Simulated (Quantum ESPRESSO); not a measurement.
## Band extrema and thermoelectric coefficients of Ca2Ge

Aim: where do the bands of Ca2Ge have their extrema, how heavy are electrons and holes, and what Seebeck coefficient follows?

Method: DFT LDA, scalar-relativistic, plane waves, PseudoDojo norm-conserving pseudopotentials, in Quantum ESPRESSO 7.5.

## (1) Set-up

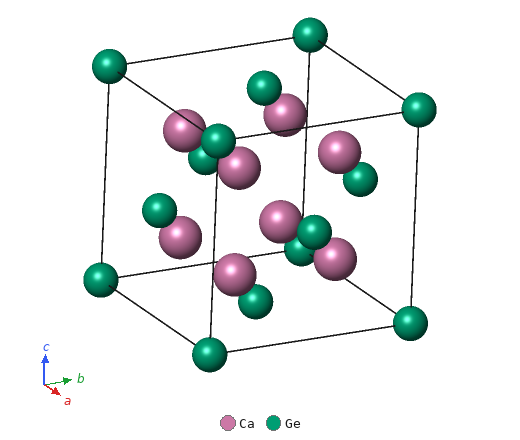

The starting structure, seen slightly off an axis (calcium pink, germanium teal). This picture shows the conventional cell, with its axes. Some periodic images of atoms are drawn too.

## (2) A first look on a coarse mesh

A coarse mesh with broad smearing shows cheaply whether there is a gap and how far the cell is from rest. The later settings follow from it.

The input, probe.in:

```
&control
   calculation = 'scf'
   prefix = 'x'
   outdir = './tmp'
   pseudo_dir = './pseudo'
   tprnfor = .true.
   tstress = .true.
   verbosity = 'high'
/
&system
   ibrav = 0
   nat = 3
   ntyp = 2
   ecutwfc = 78.0
   occupations = 'smearing'
   smearing = 'gaussian'
   degauss = 0.01
/
&electrons
   conv_thr = 1.0d-07
   mixing_beta = 0.7
   electron_maxstep = 100
/
ATOMIC_SPECIES
 Ca     40.0780  Ca.upf
 Ge     72.6300  Ge.upf
CELL_PARAMETERS angstrom
     0.000000000    3.593705000    3.593705000
     3.593705000    0.000000000    3.593705000
     3.593705000    3.593705000    0.000000000
ATOMIC_POSITIONS crystal
 Ca     0.750000000   0.750000000   0.750000000
 Ca     0.250000000   0.250000000   0.250000000
 Ge     0.000000000   0.000000000   0.000000000
K_POINTS automatic
 4 4 4 0 0 0
```

Run with:

```bash
OMP_NUM_THREADS=1 mpirun -n 4 pw.x -nk 4 -in probe.in > probe.out
```

What it wrote:

```text
Program PWSCF v.7.5

     This program is part of the open-source Quantum ESPRESSO suite
     for quantum simulation of materials; please cite
         "P. Giannozzi et al., J. Phys.:Condens. Matter 21 395502 (2009);
         "P. Giannozzi et al., J. Phys.:Condens. Matter 29 465901 (2017);
         "P. Giannozzi et al., J. Chem. Phys. 152 154105 (2020);
     in publications or presentations arising from this work. More details at

     Message from routine setup:
     using ibrav=0 with symmetry is DISCOURAGED, use correct ibrav instead

     G-vector sticks info
     --------------------
     sticks:   dense  smooth     PW     G-vecs:    dense   smooth      PW
     Sum        1969    1969    559                58119    58119    8657

     Using Slab Decomposition

     bravais-lattice index     =            0
     lattice parameter (alat)  =       9.6041  a.u.
     unit-cell volume          =     626.4031 (a.u.)^3
     number of atoms/cell      =            3
     number of atomic types    =            2
     number of electrons       =        34.00
     number of Kohn-Sham states=           21
     kinetic-energy cutoff     =      78.0000  Ry
     charge density cutoff     =     312.0000  Ry
     scf convergence threshold =      1.0E-07
     mixing beta               =       0.7000
     number of iterations used =            8  plain     mixing
     Exchange-correlation= SLA  PW   NOGX NOGC
                           (   1   4   0   0   0   0   0)

     celldm(1)=   9.604091  celldm(2)=   0.000000  celldm(3)=   0.000000
     celldm(4)=   0.000000  celldm(5)=   0.000000  celldm(6)=   0.000000

     crystal axes: (cart. coord. in units of alat)
               a(1) = (   0.000000   0.707107   0.707107 )
               a(2) = (   0.707107   0.000000   0.707107 )
               a(3) = (   0.707107   0.707107   0.000000 )

     reciprocal axes: (cart. coord. in units 2 pi/alat)
               b(1) = ( -0.707107  0.707107  0.707107 )
               b(2) = (  0.707107 -0.707107  0.707107 )
               b(3) = (  0.707107  0.707107 -0.707107 )

     PseudoPot. # 1 for Ca read from file:
     ./pseudo/Ca.upf
     Pseudo is Norm-conserving + core correction, Zval = 10.0
     Using radial grid of 1724 points,  6 beta functions with:
                l(1) =   0
                l(2) =   0
                l(3) =   1
                l(4) =   1
                l(5) =   2
                l(6) =   2

     PseudoPot. # 2 for Ge read from file:
     ./pseudo/Ge.upf
     Pseudo is Norm-conserving + core correction, Zval = 14.0
     Using radial grid of 1524 points,  6 beta functions with:
                l(1) =   0
                l(2) =   0
                l(3) =   1
                l(4) =   1
                l(5) =   2
                l(6) =   2

     atomic species   valence    mass     pseudopotential
     Ca               10.00    40.07800     Ca( 1.00)
     Ge               14.00    72.63000     Ge( 1.00)

     48 Sym. Ops., with inversion, found

                                    s                        frac. trans.

      isym =  1     identity

 cryst.   s( 1) = (     1          0          0      )
                  (     0          1          0      )
                  (     0          0          1      )

 cart.    s( 1) = (  1.0000000 -0.0000000  0.0000000 )
                  ( -0.0000000  1.0000000  0.0000000 )
                  ( -0.0000000  0.0000000  1.0000000 )

      isym =  2     180 deg rotation - cart. axis [0,0,1]

 cryst.   s( 2) = (     0          1         -1      )
                  (     1          0         -1      )
                  (     0          0         -1      )

 cart.    s( 2) = ( -1.0000000  0.0000000  0.0000000 )
                  (  0.0000000 -1.0000000  0.0000000 )
                  (  0.0000000 -0.0000000  1.0000000 )

      isym =  3     180 deg rotation - cart. axis [0,1,0]

 cryst.   s( 3) = (     0         -1          1      )
                  (     0         -1          0      )
                  (     1         -1          0      )

 cart.    s( 3) = ( -1.0000000 -0.0000000 -0.0000000 )
                  (  0.0000000  1.0000000 -0.0000000 )
                  (  0.0000000  0.0000000 -1.0000000 )

      isym =  4     180 deg rotation - cart. axis [1,0,0]

 cryst.   s( 4) = (    -1          0          0      )
                  (    -1          0          1      )
                  (    -1          1          0      )

 cart.    s( 4) = (  1.0000000  0.0000000 -0.0000000 )
                  ( -0.0000000 -1.0000000 -0.0000000 )
                  ( -0.0000000 -0.0000000 -1.0000000 )

      isym =  5     180 deg rotation - cart. axis [1,1,0]

 cryst.   s( 5) = (    -1          0          1      )
[...]
cart.    s( 5) = ( -0.0000000  1.0000000 -0.0000000 )
[...]
isym =  6     180 deg rotation - cart. axis [1,-1,0]

 cryst.   s( 6) = (     0         -1          0      )
[...]
cart.    s( 6) = (  0.0000000 -1.0000000 -0.0000000 )
[...]
isym =  7      90 deg rotation - cart. axis [0,0,-1]

 cryst.   s( 7) = (     0          1          0      )
[...]
cart.    s( 7) = (  0.0000000  1.0000000  0.0000000 )
[...]
isym =  8      90 deg rotation - cart. axis [0,0,1]

 cryst.   s( 8) = (     1          0         -1      )
[...]
cart.    s( 8) = ( -0.0000000 -1.0000000  0.0000000 )
[...]
isym =  9     180 deg rotation - cart. axis [1,0,1]

 cryst.   s( 9) = (    -1          1          0      )
[...]
cart.    s( 9) = (  0.0000000  0.0000000  1.0000000 )
[...]
isym = 10     180 deg rotation - cart. axis [-1,0,1]

 cryst.   s(10) = (     0          0         -1      )
[...]
cart.    s(10) = ( -0.0000000  0.0000000 -1.0000000 )
[...]
isym = 11      90 deg rotation - cart. axis [0,1,0]

 cryst.   s(11) = (     0          0          1      )
[...]
cart.    s(11) = ( -0.0000000 -0.0000000  1.0000000 )
[...]
isym = 12      90 deg rotation - cart. axis [0,-1,0]

 cryst.   s(12) = (     1         -1          0      )
[...]
cart.    s(12) = (  0.0000000 -0.0000000 -1.0000000 )
[...]
isym = 13     180 deg rotation - cart. axis [0,1,1]

 cryst.   s(13) = (     1          0          0      )
[...]
cart.    s(13) = ( -1.0000000  0.0000000 -0.0000000 )
[...]
-15.7553 -15.7553 -15.6708 -15.6663 -15.6663  -1.2031   4.4395   5.6145
     5.6145   7.8479   7.8479   8.5370   9.5811

     occupation numbers
     1.0000   1.0000   1.0000   1.0000   1.0000   1.0000   1.0000   1.0000
     1.0000   1.0000   1.0000   1.0000   1.0000   1.0000   1.0000   1.0000
     1.0000   0.0000   0.0000   0.0000   0.0000

          k =-0.3536-0.3536 0.3536 (  7270 PWs)   bands (ev):

   -34.4602 -34.4601 -16.8059 -16.8059 -16.7979 -16.7849 -16.7849 -15.7307
   -15.7237 -15.7193 -15.7193 -15.7066 -15.7066  -0.9120   3.8982   5.7793
     5.7793   8.2425   8.2427   8.3567   8.7571

     occupation numbers
     1.0000   1.0000   1.0000   1.0000   1.0000   1.0000   1.0000   1.0000
     1.0000   1.0000   1.0000   1.0000   1.0000   1.0000   1.0000   0.9999
     0.9999   0.0000   0.0000   0.0000   0.0000

          k = 0.3536 0.0000 0.0000 (  7331 PWs)   bands (ev):

   -34.4750 -34.4455 -16.8062 -16.8062 -16.8031 -16.7854 -16.7845 -15.7907
   -15.7907 -15.7435 -15.6930 -15.6343 -15.6343  -1.1203   4.3000   5.6570
     5.6570   7.3342   7.9503   8.6857   9.3188

     occupation numbers
     1.0000   1.0000   1.0000   1.0000   1.0000   1.0000   1.0000   1.0000
     1.0000   1.0000   1.0000   1.0000   1.0000   1.0000   1.0000   1.0000
     1.0000   0.0000   0.0000   0.0000   0.0000

          k =-0.1768-0.5303 0.5303 (  7277 PWs)   bands (ev):

[...]
5.8098   7.0926   8.3299   8.3371   9.4662

     occupation numbers
[...]
0.9997   0.0000   0.0000   0.0000   0.0000

          k = 0.0000-0.3536 0.3536 (  7279 PWs)   bands (ev):

[...]
5.7656   7.5444   8.2341   8.7709   9.0695

     occupation numbers
[...]
1.0000   0.0000   0.0000   0.0000   0.0000

          k =-0.7071 0.0000 0.0000 (  7216 PWs)   bands (ev):

   -34.4674 -34.4526 -16.8027 -16.8027 -16.7975 -16.7862 -16.7844 -15.8385
   -15.8099 -15.8099 -15.6228 -15.6228 -15.6128  -0.7458   3.8596   5.8514
     5.8514   6.3910   7.4913   8.2977   9.6581

     occupation numbers
     1.0000   1.0000   1.0000   1.0000   1.0000   1.0000   1.0000   1.0000
     1.0000   1.0000   1.0000   1.0000   1.0000   1.0000   1.0000   0.9988
     0.9988   0.0050   0.0000   0.0000   0.0000

          k =-0.7071 0.3536 0.0000 (  7256 PWs)   bands (ev):

   -34.4600 -34.4600 -16.8026 -16.8003 -16.8003 -16.7857 -16.7848 -15.8281
   -15.8204 -15.7170 -15.7170 -15.6202 -15.6154  -0.7441   4.6120   4.6120
     5.5373   6.9722   8.3672   8.3672   9.2134

     occupation numbers
     1.0000   1.0000   1.0000   1.0000   1.0000   1.0000   1.0000   1.0000
     1.0000   1.0000   1.0000   1.0000   1.0000   1.0000   1.0000   1.0000
     1.0000   0.0000   0.0000   0.0000   0.0000

     the Fermi energy is     6.1429 ev

!    total energy              =    -333.30572493 Ry
     estimated scf accuracy    <       0.00000010 Ry
     smearing contrib. (-TS)   =      -0.00002121 Ry
     internal energy E=F+TS    =    -333.30570373 Ry

     The total energy is F=E-TS. E is the sum of the following terms:
     one-electron contribution =    -179.51861581 Ry
     hartree contribution      =     100.93971393 Ry
     xc contribution           =     -71.94128552 Ry
     ewald contribution        =    -182.78551633 Ry

     convergence has been achieved in   7 iterations

     Forces acting on atoms (cartesian axes, Ry/au):

     atom    1 type  1   force =     0.00000000    0.00000000   -0.00000000
     atom    2 type  1   force =     0.00000000    0.00000000    0.00000000
     atom    3 type  2   force =     0.00000000    0.00000000    0.00000000
     The non-local contrib.  to forces
     atom    1 type  1   force =     0.00000000   -0.00000000   -0.00000000
     atom    2 type  1   force =    -0.00000000    0.00000000    0.00000000
     atom    3 type  2   force =    -0.00000000   -0.00000000    0.00000000
     The ionic contribution  to forces
     atom    1 type  1   force =    -0.00000000    0.00000000    0.00000000
     atom    2 type  1   force =     0.00000000   -0.00000000    0.00000000
     atom    3 type  2   force =     0.00000000    0.00000000    0.00000000
     The local contribution  to forces
     atom    1 type  1   force =    -0.00000000   -0.00000000   -0.00000000
     atom    2 type  1   force =    -0.00000000   -0.00000000   -0.00000000
     atom    3 type  2   force =    -0.00000000   -0.00000000   -0.00000000
     The core correction contribution to forces
     atom    1 type  1   force =    -0.00000000   -0.00000000   -0.00000000
     atom    2 type  1   force =    -0.00000000    0.00000000   -0.00000000
     atom    3 type  2   force =     0.00000000    0.00000000    0.00000000
     The Hubbard contrib.    to forces
     atom    1 type  1   force =     0.00000000    0.00000000    0.00000000
     atom    2 type  1   force =     0.00000000    0.00000000    0.00000000
     atom    3 type  2   force =     0.00000000    0.00000000    0.00000000
     The SCF correction term to forces
     atom    1 type  1   force =     0.00000000    0.00000000   -0.00000000
     atom    2 type  1   force =    -0.00000000   -0.00000000   -0.00000000
     atom    3 type  2   force =    -0.00000000   -0.00000000   -0.00000000

     Total force =     0.000000     Total SCF correction =     0.000000

     Computing stress (Cartesian axis) and pressure

          total   stress  (Ry/bohr**3)                   (kbar)     P=      -27.04
  -0.00018378  -0.00000000  -0.00000000          -27.04       -0.00       -0.00
  -0.00000000  -0.00018378  -0.00000000           -0.00      -27.04       -0.00
  -0.00000000  -0.00000000  -0.00018378           -0.00       -0.00      -27.04

     kinetic stress (kbar)  29216.18     -0.00      0.00
                               -0.00  29216.18      0.00
                                0.00      0.00  29216.18

     local   stress (kbar)  -6234.09     -0.00     -0.00
                               -0.00  -6234.09     -0.00
                               -0.00     -0.00  -6234.09

     nonloc. stress (kbar) -12444.14      0.00      0.00
                               -0.00 -12444.14      0.00
                                0.00      0.00 -12444.14

     hartree stress (kbar)   7901.59      0.00      0.00
                                0.00   7901.59      0.00
                                0.00      0.00   7901.59

     exc-cor stress (kbar)   3605.36      0.00      0.00
                                0.00   3605.36      0.00
                                0.00      0.00   3605.36

     corecor stress (kbar)  -7763.42     -0.00     -0.00
                               -0.00  -7763.42     -0.00
                               -0.00     -0.00  -7763.42

     ewald   stress (kbar) -14308.51      0.00      0.00
                                0.00 -14308.51      0.00
                                0.00      0.00 -14308.51

     hubbard stress (kbar)      0.00      0.00      0.00
                                0.00      0.00      0.00
                                0.00      0.00      0.00

     DFT-D   stress (kbar)      0.00      0.00      0.00
[...]
XDM     stress (kbar)      0.00      0.00      0.00
[...]
dft-nl  stress (kbar)      0.00      0.00      0.00
                                0.00      0.00      0.00
                                0.00      0.00      0.00

     TS-vdW  stress (kbar)      0.00      0.00      0.00
                                0.00      0.00      0.00
                                0.00      0.00      0.00

     MDB     stress (kbar)      0.00      0.00      0.00
                                0.00      0.00      0.00
                                0.00      0.00      0.00

     3D-RISM stress (kbar)      0.00      0.00      0.00
                                0.00      0.00      0.00
                                0.00      0.00      0.00

     Writing all to output data dir ./tmp/x.save/ :
     XML data file, charge density, pseudopotentials, collected wavefunctions

   JOB DONE.
```

Run time: 5.9 s. Hardware: 4 MPI ranks of Arm Neoverse V2, shared host; peak memory 0.1 GiB; 23 s of CPU time.

A gap read on the k-mesh alone can miss the band edges.

Numbers from this step:

```
free energy                  : -4534.8554 eV
energy per atom              : -1511.6184 eV
volume per atom              : 30.94 Å³
pressure                     : -2.704 GPa
gap on the ground-state mesh : 0.5396 eV
```

The cell starts stretched (-2.7 GPa), and the mesh shows a gap of 0.54 eV.

(Part 1 of 5 ends here.)

[Launcher and loader lines and one remark on files are left out of these logs.]

[Logs are printed without paths, hosts, clocks, repeated set-up lines and the standing remarks that a program may print on its own settings, such as how far it seeks lower states.]

[Hosts, paths, dates, database ids (printed as entryN), source tags and the programs' standing remarks are cut or masked in the printed files.]
